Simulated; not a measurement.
# Unstable phonons of LiF

LiF in the cubic space group Pm3̄m, with a = 2.466 Å. The plot shows phonons computed with LDA by density-functional perturbation theory on 4 × 4 × 4 wavevectors (a plane-wave cutoff of 420 eV and 8 × 8 × 8 k-points), at the computed lattice constants.

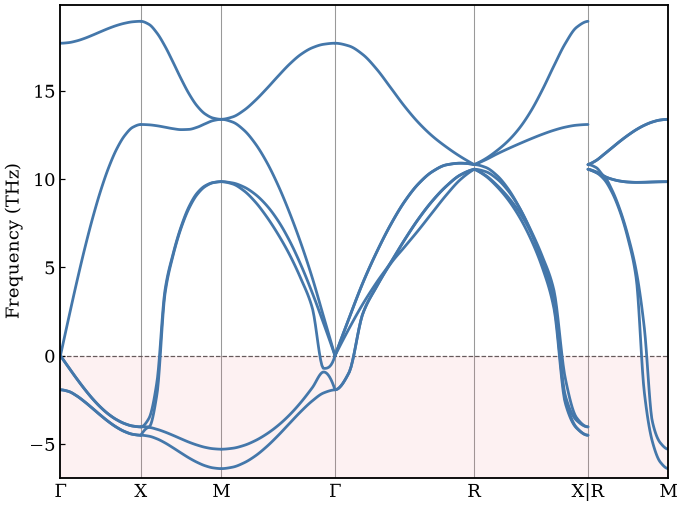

Imaginary frequencies are drawn below zero, as usual. Four branches dip below zero; the softest mode has 6.39i THz, at M. A static lattice of this kind isn't a minimum of the energy with LDA: displacing the atoms along the softest mode lowers it. In it F has 100 % of the kinetic energy. Interpolated over the whole Brillouin zone, roughly 21 % of the modes are imaginary.

LiF normally takes another structure (Fm3̄m).

Measured cost: 32 s on 4 threads of Arm Neoverse N1, shared host (DFPT phonons, LDA, LiF, 2 atoms, k-mesh 8×8×8, cutoff 420 eV, q-mesh 4×4×4).
